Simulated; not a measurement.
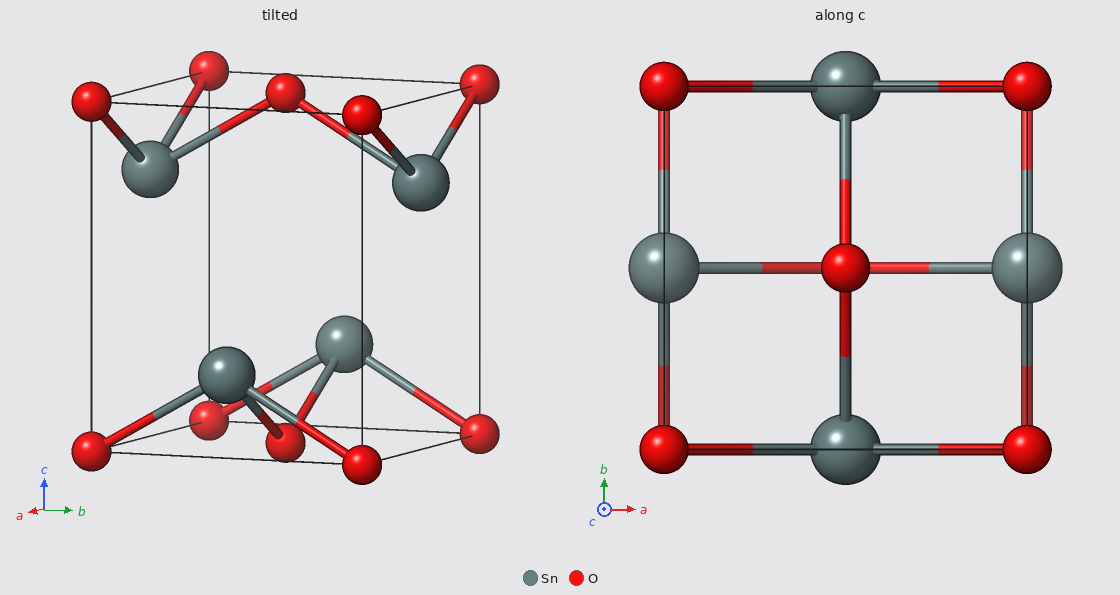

Figure: ball-and-stick view slightly off an axis and along the c axis. The parallelepiped is the conventional unit cell.

SnO, space group P4/nmm (No. 129), a = 3.91 Å, b = 3.91 Å, c = 4.66 Å, α = 90.00°, β = 90.00°, γ = 90.00°.

Setup: DFT, r2SCAN, plane waves, PAW; a plane-wave cutoff of 500 eV, a 6×6×4 sampling of the Brillouin zone, no spin polarisation.

How large a gap does the method give, if there is one?

Answer. A semiconductor at this level, with a gap of 0.59 eV, indirect; the smallest direct gap is 2.24 eV.

State the electronic part of the dielectric constant.

Answer. ε∞ averages 7.3.

The model was built from a structure listed in the Materials Project. The cell was then strained or its atoms displaced on purpose. It was run through an electronic-structure code as a DFT input.

Cost: the run behind this (4 atoms in its input) needed 95 s on 2 threads of AMD EPYC 7R13 (Zen 3), with a peak memory of 1.3 GiB. The host was shared, so the time is rough. The program was a development build.
